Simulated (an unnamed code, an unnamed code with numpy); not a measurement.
# TlCl: doping and the phonons, part 2 of 2

Aim: how do added electrons or holes change the phonons of TlCl? The cell was relaxed beforehand at this level; its volume lies 12.0 % under that of the starting entry.

unnamed code; DFT LDA, scalar-relativistic, plane waves, PAW.

So far: Starting point; Tighter thresholds; Self-consistent run, charge -0.4 e/cell; Phonons, charge -0.4 e/cell. The relaxed cell has a, b, c = 4.094, 11.586, 4.569 Å (conventional setting).

### 5. Self-consistent run, charge -0.16 e/cell

input.yaml reads:

```yaml
crystal:
  lattice:
    - [2.0471888597, -5.7932056282, 0.0]
    - [2.0471888597, 5.7932056282, 0.0]
    - [0.0, 0.0, 4.568621429]
  atoms:
    - { symbol: Tl, position: [0.3912232107, 0.6087767893, 0.75] }
    - { symbol: Tl, position: [0.6087767893, 0.3912232107, 0.25] }
    - { symbol: Cl, position: [0.8588454324, 0.1411545676, 0.25] }
    - { symbol: Cl, position: [0.1411545676, 0.8588454324, 0.75] }
total_charge: -0.16
kpoints:
  mp_grid: { grid: [10, 10, 8] }
hamiltonian:
  xc: lda
scf:
  occupations: { method: fermi_dirac, width: 0.1 }
  n_extra_bands: 10
output:
  forces: true
  stress: true
  eigenvalues: true
  populations: true
```

Launch:

```bash
$ dft run input.yaml --threads 4 --pin off --max-ram 8192MiB --backend cpu --events-out ev --progress --plain --runs-dir out
```

Numbers of over 12 decimals in the logs are rounded to 6 here.

Output:

```text
[...]
Crystal: 4 atoms, lattice volume = 108.366 Å³
Basis set: ecut = 420 eV, 2091 PW (Γ)
Bands: 31, of which v1, the nominal top of the filled ones, is band 20 counted from 1 (19 counted from 0)
Symmetry: 8 space group operations
[...]
k-points: 155 of 800
[...]
k-point 2: bands = [... 16 lower, 3.4955, 3.6276, 4.2128, 4.6638, 9.3371, 10.5183, 10.9888, 11.0282, ... 7 higher]
  k-point 154: bands = [... 16 lower, 3.8031, 3.8031, 5.2956, 5.2956, 7.9113, 7.9113, 11.1933, 11.1933, ... 7 higher]
--- Löwdin populations: 4 sites ---
  site symbol       q [e]
     0     Tl     12.8239
     1     Tl     12.8239
     2     Cl      7.2184
     3     Cl      7.2184
  spilling = 0.001875 (of n_electrons = 40.160000)
[key lines of the parts left out:]
SCF converged after 8 iterations
Free energy (F): -24383.649203 eV
Fermi energy:    8.007774 eV
P = ⅓ Tr σ = 0.0597 GPa (0.597 kbar)
```

Run time: 6.8 s. Hardware: 4 threads of Arm Neoverse V2, shared host; peak memory 0.65 GiB; 26 s of CPU time.

### 6. Phonons, charge -0.16 e/cell

input.yaml: that of step 5 with these lines changed.

```diff
@@ -19,5 +19,4 @@
 output:
-  forces: true
-  stress: true
   eigenvalues: true
-  populations: true
+phonons:
+  method: dfpt
```

Output:

```text
[...]
Crystal: 4 atoms, lattice volume = 108.366 Å³
Basis set: ecut = 420 eV, 2091 PW (Γ), exchange–correlation on 90×90×64 points (8 copies of the dense FFT grid, shifted against one another)
Bands: 31, of which v1, the nominal top of the filled ones, is band 20 counted from 1 (19 counted from 0)
Symmetry: 8 space group operations
k-points: 155 of 800 (irreducible under 4 space group operations, time reversal used)
[...]
k-point 1: bands = [... 16 lower, 3.3506, 3.5036, 3.6511, 4.2790, 10.2793, 10.3606, 11.3924, 12.3001, ... 7 higher]
  k-point 2: bands = [... 16 lower, 3.4955, 3.6276, 4.2128, 4.6638, 9.3370, 10.5182, 10.9888, 11.0282, ... 7 higher]
  k-point 154: bands = [... 16 lower, 3.8031, 3.8031, 5.2956, 5.2956, 7.9113, 7.9113, 11.1933, 11.1933, ... 7 higher]
[...]
ASR residual: 6.621e-5 → 0.000e0 eV/Å²; symmetrization residual: 4.705e-6 eV/Å²
  ASR residual per site (eV/Å²): 2.19e-5 2.19e-5 6.62e-5 6.62e-5
[...]
[key lines of the parts left out:]
SCF converged after 11 iterations
Free energy (F): -24383.649204 eV
Fermi energy:    8.007769 eV
```

The job ended after 68 s (4 threads; peak memory 1.5 GiB).

### 7. Self-consistent run, charge -0.04 e/cell

input.yaml: that of step 6 with these lines changed.

```diff
@@ -10,3 +10,3 @@
     - { symbol: Cl, position: [0.1411545676, 0.8588454324, 0.75] }
-total_charge: -0.16
+total_charge: -0.04
 kpoints:
@@ -19,4 +19,5 @@
 output:
+  forces: true
+  stress: true
   eigenvalues: true
-phonons:
-  method: dfpt
+  populations: true
```

Output:

```text
[...]
Crystal: 4 atoms, lattice volume = 108.366 Å³
Basis set: ecut = 420 eV, 2091 PW (Γ)
Bands: 31, of which v1, the nominal top of the filled ones, is band 20 counted from 1 (19 counted from 0)
Symmetry: 8 space group operations
[...]
k-points: 155 of 800
[...]
k-point 2: bands = [... 16 lower, 3.5162, 3.6477, 4.2288, 4.6774, 9.3576, 10.5371, 11.0066, 11.0552, ... 7 higher]
  k-point 154: bands = [... 16 lower, 3.8219, 3.8219, 5.3098, 5.3098, 7.9331, 7.9331, 11.2096, 11.2096, ... 7 higher]
--- Löwdin populations: 4 sites ---
  site symbol       q [e]
     0     Tl     12.7759
     1     Tl     12.7759
     2     Cl      7.2083
     3     Cl      7.2083
  spilling = 0.001785 (of n_electrons = 40.040000)
[key lines of the parts left out:]
SCF converged after 8 iterations
Free energy (F): -24384.595489 eV
Fermi energy:    7.714721 eV
P = ⅓ Tr σ = 0.0000 GPa (0.000 kbar)
```

Elapsed: 7.1 s, on 4 threads; peak memory 0.65 GiB; 27 s of CPU time.

### 8. Phonons, charge -0.04 e/cell

input.yaml: that of step 7 with these lines changed.

```diff
@@ -19,5 +19,4 @@
 output:
-  forces: true
-  stress: true
   eigenvalues: true
-  populations: true
+phonons:
+  method: dfpt
```

Output:

```text
[...]
Crystal: 4 atoms, lattice volume = 108.366 Å³
Basis set: ecut = 420 eV, 2091 PW (Γ), exchange–correlation on 90×90×64 points (8 copies of the dense FFT grid, shifted against one another)
Bands: 31, of which v1, the nominal top of the filled ones, is band 20 counted from 1 (19 counted from 0)
Symmetry: 8 space group operations
k-points: 155 of 800 (irreducible under 4 space group operations, time reversal used)
[...]
k-point 1: bands = [... 16 lower, 3.3716, 3.5239, 3.6686, 4.2946, 10.2987, 10.3814, 11.4097, 12.3243, ... 7 higher]
  k-point 2: bands = [... 16 lower, 3.5162, 3.6477, 4.2288, 4.6775, 9.3576, 10.5371, 11.0067, 11.0552, ... 7 higher]
  k-point 154: bands = [... 16 lower, 3.8219, 3.8219, 5.3098, 5.3098, 7.9331, 7.9331, 11.2096, 11.2096, ... 7 higher]
[...]
ASR residual: 8.619e-5 → 0.000e0 eV/Å²; symmetrization residual: 9.012e-6 eV/Å²
  ASR residual per site (eV/Å²): 2.87e-5 2.87e-5 8.62e-5 8.62e-5
[...]
[key lines of the parts left out:]
SCF converged after 11 iterations
Free energy (F): -24384.595490 eV
Fermi energy:    7.714736 eV
```

Wall time 67 s (4 threads); peak memory 1.5 GiB; 4.2 min of CPU time.

### 9. Self-consistent run, charge 0 e/cell

input.yaml: that of step 8 with these lines changed.

```diff
@@ -10,3 +10,2 @@
     - { symbol: Cl, position: [0.1411545676, 0.8588454324, 0.75] }
-total_charge: -0.04
 kpoints:
@@ -19,4 +18,5 @@
 output:
+  forces: true
+  stress: true
   eigenvalues: true
-phonons:
-  method: dfpt
+  populations: true
```

Output:

```text
[...]
Crystal: 4 atoms, lattice volume = 108.366 Å³
Basis set: ecut = 420 eV, 2091 PW (Γ)
Bands: 30, of which v1, the nominal top of the filled ones, is band 20 counted from 1 (19 counted from 0)
Symmetry: 8 space group operations
[...]
k-points: 155 of 800
[...]
k-point 2: bands = [... 16 lower, 3.5238, 3.6551, 4.2350, 4.6826, 9.3646, 10.5437, 11.0128, 11.0644, ... 6 higher]
  k-point 154: bands = [... 16 lower, 3.8291, 3.8291, 5.3150, 5.3150, 7.9407, 7.9407, 11.2153, 11.2153, ... 6 higher]
--- Löwdin populations: 4 sites ---
  site symbol       q [e]
     0     Tl     12.7598
     1     Tl     12.7598
     2     Cl      7.2051
     3     Cl      7.2051
  spilling = 0.001756 (of n_electrons = 40.000000)
[key lines of the parts left out:]
SCF converged after 6 iterations
Free energy (F): -24384.898317 eV
Fermi energy:    6.590276 eV
P = ⅓ Tr σ = -0.0014 GPa (-0.014 kbar)
```

Wall time 5.8 s (4 threads); peak memory 0.64 GiB.

At this level the gap is 1.92 eV on the k-mesh of the self-consistent run, which can miss the band edges.

### 10. Phonons, charge 0 e/cell

input.yaml: that of step 9 with these lines changed.

```diff
@@ -18,5 +18,4 @@
 output:
-  forces: true
-  stress: true
   eigenvalues: true
-  populations: true
+phonons:
+  method: dfpt
```

Output:

```text
[...]
Crystal: 4 atoms, lattice volume = 108.366 Å³
Basis set: ecut = 420 eV, 2091 PW (Γ), exchange–correlation on 90×90×64 points (8 copies of the dense FFT grid, shifted against one another)
Bands: 30, of which v1, the nominal top of the filled ones, is band 20 counted from 1 (19 counted from 0)
Symmetry: 8 space group operations
k-points: 155 of 800 (irreducible under 4 space group operations, time reversal used)
[...]
k-point 1: bands = [... 16 lower, 3.3792, 3.5313, 3.6754, 4.3005, 10.3053, 10.3887, 11.4156, 12.3325, ... 6 higher]
  k-point 2: bands = [... 16 lower, 3.5238, 3.6551, 4.2350, 4.6826, 9.3645, 10.5437, 11.0128, 11.0643, ... 6 higher]
  k-point 154: bands = [... 16 lower, 3.8291, 3.8291, 5.3151, 5.3151, 7.9406, 7.9406, 11.2152, 11.2152, ... 6 higher]
[...]
ASR residual: 4.819e-5 → 0.000e0 eV/Å²; symmetrization residual: 1.176e-5 eV/Å²
  ASR residual per site (eV/Å²): 3.74e-5 3.74e-5 4.82e-5 4.82e-5
[...]
[key lines of the parts left out:]
SCF converged after 10 iterations
Free energy (F): -24384.898318 eV
Fermi energy:    6.590254 eV
```

It took 65 s on 4 threads; peak memory 1.5 GiB.

### 11. Self-consistent run, charge 0.04 e/cell

input.yaml: that of step 10 with these lines changed.

```diff
@@ -10,2 +10,3 @@
     - { symbol: Cl, position: [0.1411545676, 0.8588454324, 0.75] }
+total_charge: 0.04
 kpoints:
@@ -18,4 +19,5 @@
 output:
+  forces: true
+  stress: true
   eigenvalues: true
-phonons:
-  method: dfpt
+  populations: true
```

Output:

```text
[...]
Crystal: 4 atoms, lattice volume = 108.366 Å³
Basis set: ecut = 420 eV, 2091 PW (Γ)
Bands: 30, of which v1, the nominal top of the filled ones, is band 20 counted from 1 (19 counted from 0)
Symmetry: 8 space group operations
[...]
k-points: 155 of 800
[...]
k-point 2: bands = [... 16 lower, 3.5184, 3.6493, 4.2258, 4.6770, 9.3662, 10.5439, 11.0163, 11.0692, ... 6 higher]
  k-point 154: bands = [... 16 lower, 3.8207, 3.8207, 5.3095, 5.3095, 7.9428, 7.9428, 11.2183, 11.2183, ... 6 higher]
--- Löwdin populations: 4 sites ---
  site symbol       q [e]
     0     Tl     12.7484
     1     Tl     12.7484
     2     Cl      7.1969
     3     Cl      7.1969
  spilling = 0.001738 (of n_electrons = 39.960000)
[key lines of the parts left out:]
SCF converged after 8 iterations
Free energy (F): -24385.123683 eV
Fermi energy:    5.511978 eV
P = ⅓ Tr σ = -0.1291 GPa (-1.291 kbar)
```

Run time: 6.3 s. Hardware: 4 threads; peak memory 0.64 GiB.

### 12. Phonons, charge 0.04 e/cell

input.yaml: that of step 11 with these lines changed.

```diff
@@ -19,5 +19,4 @@
 output:
-  forces: true
-  stress: true
   eigenvalues: true
-  populations: true
+phonons:
+  method: dfpt
```

Output:

```text
[...]
Crystal: 4 atoms, lattice volume = 108.366 Å³
Basis set: ecut = 420 eV, 2091 PW (Γ), exchange–correlation on 90×90×64 points (8 copies of the dense FFT grid, shifted against one another)
Bands: 30, of which v1, the nominal top of the filled ones, is band 20 counted from 1 (19 counted from 0)
Symmetry: 8 space group operations
k-points: 155 of 800 (irreducible under 4 space group operations, time reversal used)
[...]
k-point 1: bands = [... 16 lower, 3.3741, 3.5258, 3.6659, 4.2955, 10.3061, 10.3893, 11.4187, 12.3365, ... 6 higher]
  k-point 2: bands = [... 16 lower, 3.5184, 3.6493, 4.2258, 4.6770, 9.3662, 10.5439, 11.0163, 11.0692, ... 6 higher]
  k-point 154: bands = [... 16 lower, 3.8207, 3.8207, 5.3095, 5.3095, 7.9428, 7.9428, 11.2183, 11.2183, ... 6 higher]
[...]
ASR residual: 4.117e-5 → 0.000e0 eV/Å²; symmetrization residual: 1.307e-5 eV/Å²
  ASR residual per site (eV/Å²): 4.12e-5 4.12e-5 3.44e-5 3.44e-5
[...]
[key lines of the parts left out:]
SCF converged after 11 iterations
Free energy (F): -24385.123684 eV
Fermi energy:    5.511979 eV
```

Run time: 66 s. Hardware: 4 threads; peak memory 1.5 GiB.

### 13. Self-consistent run, charge 0.16 e/cell

input.yaml: that of step 12 with these lines changed.

```diff
@@ -10,3 +10,3 @@
     - { symbol: Cl, position: [0.1411545676, 0.8588454324, 0.75] }
-total_charge: 0.04
+total_charge: 0.16
 kpoints:
@@ -19,4 +19,5 @@
 output:
+  forces: true
+  stress: true
   eigenvalues: true
-phonons:
-  method: dfpt
+  populations: true
```

Output:

```text
[...]
Crystal: 4 atoms, lattice volume = 108.366 Å³
Basis set: ecut = 420 eV, 2091 PW (Γ)
Bands: 30, of which v1, the nominal top of the filled ones, is band 20 counted from 1 (19 counted from 0)
Symmetry: 8 space group operations
[...]
k-points: 155 of 800
[...]
k-point 2: bands = [... 16 lower, 3.5008, 3.6306, 4.1999, 4.6611, 9.3714, 10.5448, 11.0271, 11.0838, ... 6 higher]
  k-point 154: bands = [... 16 lower, 3.7964, 3.7964, 5.2937, 5.2937, 7.9497, 7.9497, 11.2280, 11.2280, ... 6 higher]
--- Löwdin populations: 4 sites ---
  site symbol       q [e]
     0     Tl     12.7142
     1     Tl     12.7142
     2     Cl      7.1722
     3     Cl      7.1722
  spilling = 0.001686 (of n_electrons = 39.840000)
[key lines of the parts left out:]
SCF converged after 7 iterations
Free energy (F): -24385.769300 eV
Fermi energy:    5.285442 eV
P = ⅓ Tr σ = -0.4700 GPa (-4.700 kbar)
```

It took 6.4 s on 4 threads; peak memory 0.65 GiB.

### 14. Phonons, charge 0.16 e/cell

input.yaml: that of step 13 with these lines changed.

```diff
@@ -19,5 +19,4 @@
 output:
-  forces: true
-  stress: true
   eigenvalues: true
-  populations: true
+phonons:
+  method: dfpt
```

Output:

```text
[...]
Crystal: 4 atoms, lattice volume = 108.366 Å³
Basis set: ecut = 420 eV, 2091 PW (Γ), exchange–correlation on 90×90×64 points (8 copies of the dense FFT grid, shifted against one another)
Bands: 30, of which v1, the nominal top of the filled ones, is band 20 counted from 1 (19 counted from 0)
Symmetry: 8 space group operations
k-points: 155 of 800 (irreducible under 4 space group operations, time reversal used)
[...]
k-point 1: bands = [... 16 lower, 3.3575, 3.5081, 3.6392, 4.2806, 10.3091, 10.3915, 11.4282, 12.3488, ... 6 higher]
  k-point 2: bands = [... 16 lower, 3.5009, 3.6307, 4.2000, 4.6611, 9.3714, 10.5449, 11.0271, 11.0839, ... 6 higher]
  k-point 154: bands = [... 16 lower, 3.7964, 3.7964, 5.2938, 5.2938, 7.9498, 7.9498, 11.2280, 11.2280, ... 6 higher]
[...]
ASR residual: 4.951e-5 → 0.000e0 eV/Å²; symmetrization residual: 1.321e-5 eV/Å²
  ASR residual per site (eV/Å²): 3.04e-5 3.04e-5 4.95e-5 4.95e-5
[...]
[key lines of the parts left out:]
SCF converged after 9 iterations
Free energy (F): -24385.769301 eV
Fermi energy:    5.285500 eV
```

Run time: 65 s. Hardware: 4 threads; peak memory 1.5 GiB.

### 15. Ground state, charge 0.4 e/cell

input.yaml: that of step 14 with these lines changed.

```diff
@@ -10,3 +10,3 @@
     - { symbol: Cl, position: [0.1411545676, 0.8588454324, 0.75] }
-total_charge: 0.16
+total_charge: 0.4
 kpoints:
@@ -19,4 +19,5 @@
 output:
+  forces: true
+  stress: true
   eigenvalues: true
-phonons:
-  method: dfpt
+  populations: true
```

Output:

```text
[...]
Crystal: 4 atoms, lattice volume = 108.366 Å³
Basis set: ecut = 420 eV, 2091 PW (Γ)
Bands: 30, of which v1, the nominal top of the filled ones, is band 20 counted from 1 (19 counted from 0)
Symmetry: 8 space group operations
[...]
k-points: 155 of 800
[...]
k-point 2: bands = [... 16 lower, 3.4612, 3.5886, 4.1499, 4.6304, 9.3827, 10.5474, 11.0500, 11.1135, ... 6 higher]
  k-point 154: bands = [... 16 lower, 3.7461, 3.7461, 5.2630, 5.2630, 7.9652, 7.9652, 11.2491, 11.2491, ... 6 higher]
--- Löwdin populations: 4 sites ---
  site symbol       q [e]
     0     Tl     12.6470
     1     Tl     12.6470
     2     Cl      7.1217
     3     Cl      7.1217
  spilling = 0.001584 (of n_electrons = 39.600000)
[key lines of the parts left out:]
SCF converged after 8 iterations
Free energy (F): -24387.009569 eV
Fermi energy:    5.071035 eV
P = ⅓ Tr σ = -1.0723 GPa (-10.723 kbar)
```

Run time: 7.4 s. Hardware: 4 threads; peak memory 0.65 GiB; 28 s of CPU time.

### 16. Phonons, charge 0.4 e/cell

input.yaml: that of step 15 with these lines changed.

```diff
@@ -19,5 +19,4 @@
 output:
-  forces: true
-  stress: true
   eigenvalues: true
-  populations: true
+phonons:
+  method: dfpt
```

Output:

```text
[...]
Crystal: 4 atoms, lattice volume = 108.366 Å³
Basis set: ecut = 420 eV, 2091 PW (Γ), exchange–correlation on 90×90×64 points (8 copies of the dense FFT grid, shifted against one another)
Bands: 30, of which v1, the nominal top of the filled ones, is band 20 counted from 1 (19 counted from 0)
Symmetry: 8 space group operations
k-points: 155 of 800 (irreducible under 4 space group operations, time reversal used)
[...]
k-point 1: bands = [... 16 lower, 3.3197, 3.4678, 3.5874, 4.2497, 10.3163, 10.3963, 11.4483, 12.3736, ... 6 higher]
  k-point 2: bands = [... 16 lower, 3.4612, 3.5886, 4.1499, 4.6304, 9.3827, 10.5474, 11.0500, 11.1135, ... 6 higher]
  k-point 154: bands = [... 16 lower, 3.7461, 3.7461, 5.2630, 5.2630, 7.9653, 7.9653, 11.2491, 11.2491, ... 6 higher]
[...]
ASR residual: 7.019e-5 → 0.000e0 eV/Å²; symmetrization residual: 1.326e-5 eV/Å²
  ASR residual per site (eV/Å²): 7.02e-5 7.02e-5 3.03e-5 3.03e-5
[...]
[key lines of the parts left out:]
SCF converged after 9 iterations
Free energy (F): -24387.009570 eV
Fermi energy:    5.071037 eV
```

The job ended after 65 s (4 threads; peak memory 1.5 GiB; 4.2 min of CPU time).

### 17. The series

This step: DFT LDA, scalar-relativistic, plane waves, PAW (unnamed code with numpy post-processing).

At the cell of the ground state; adiabatic phonons, no LO-TO term. Series, by row:

| cell charge x on a uniform background (positive: holes) (e/cell) | carriers (cm^-3) | pressure change (GPa) | gap between the band sets (eV) | Fermi level - valence top (eV) | largest force component (eV/Å) | highest Γ mode (cm⁻¹) | lowest optical Γ mode (cm⁻¹) | lowest mode off Γ (cm⁻¹) |
| --- | --- | --- | --- | --- | --- | --- | --- | --- |
| -0.4 | 3.69e21 | 0.256 | 1.882 | 2.703 | 0.1236 | 121 | 20 | - |
| -0.16 | 1.48e21 | 0.06 | 1.907 | 2.418 | 0.0475 | 121.4 | 22.9 | - |
| -0.04 | 3.69e20 | 0 | 1.92 | 2.113 | 0.0141 | 123.5 | 23.7 | - |
| 0 | 0 | -0.002 | 1.924 | - | 0.0012 | 123.9 | 23.8 | - |
| 0.04 | 3.69e20 | -0.129 | 1.936 | -0.0862 | 0.0151 | 122.7 | 23.1 | - |
| 0.16 | 1.48e21 | -0.47 | 1.972 | -0.2908 | 0.0633 | 119.4 | 21 | - |
| 0.4 | 3.69e21 | -1.072 | 2.042 | -0.4632 | 0.156 | 110.8 | 16.5 | - |

Frequency against cell charge x on a uniform background (positive: holes):

| cell charge x on a uniform background (positive: holes) (e/cell) | highest Γ mode (cm⁻¹) | lowest optical Γ mode (cm⁻¹) |
| --- | --- | --- |
| -0.400 | 121 | 20 |
| -0.160 | 121 | 22.9 |
| -0.040 | 124 | 23.7 |
| 0.000 | 124 | 23.8 |
| 0.040 | 123 | 23.1 |
| 0.160 | 119 | 21 |
| 0.400 | 111 | 16.5 |

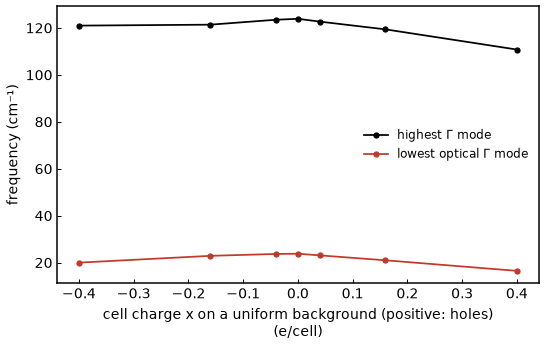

Frequency, plotted against cell charge x on a uniform background (positive: holes).

### 18. What came out

| Quantity | Value |
| --- | --- |
| cell charge x on a uniform background (positive: holes) (e/cell), first and last | -0.4 and 0.4 |
| pressure change (GPa), first and last | 0.256 and -1.072 |
| gap between the band sets (eV), first and last | 1.882 and 2.042 |
| Fermi level - valence top (eV), first and last | 2.703 and -0.4632 |
| largest force component (eV/Å), first and last | 0.1236 and 0.156 |
| highest Γ mode (cm⁻¹), first and last | 121 and 110.8 |
| lowest optical Γ mode (cm⁻¹), first and last | 20 and 16.5 |

In words: With electrons at 3.7e21 cm⁻³ the highest zone-centre frequency falls by 2.3 %. With holes at 3.7e21 cm⁻³ the highest zone-centre frequency falls by 10.6 %. The highest zone-centre frequency goes from 124 to 111 cm⁻¹ at the last point. Frequencies are ranked by size, not followed by pattern, so where modes cross a single mode can soften far more than these figures show. In the members of the series only the zone centre was solved for the phonons. The ions stay at the places of the neutral crystal. The added charge is neutralised by a uniform background, so no dopant atoms are present, and the pressure of such a cell depends on that convention. Spin–orbit coupling is left out, which can shift and split bands of the heavier elements.

[Launcher and loader lines and one remark on files are left out of these logs.]

[Logs are printed without paths, hosts, clocks, repeated set-up lines and the standing remarks that a program may print on its own settings, such as how far it seeks lower states.]

[Hosts, paths, dates, database ids (printed as entryN), source tags and the programs' standing remarks are cut or masked in the printed files.]
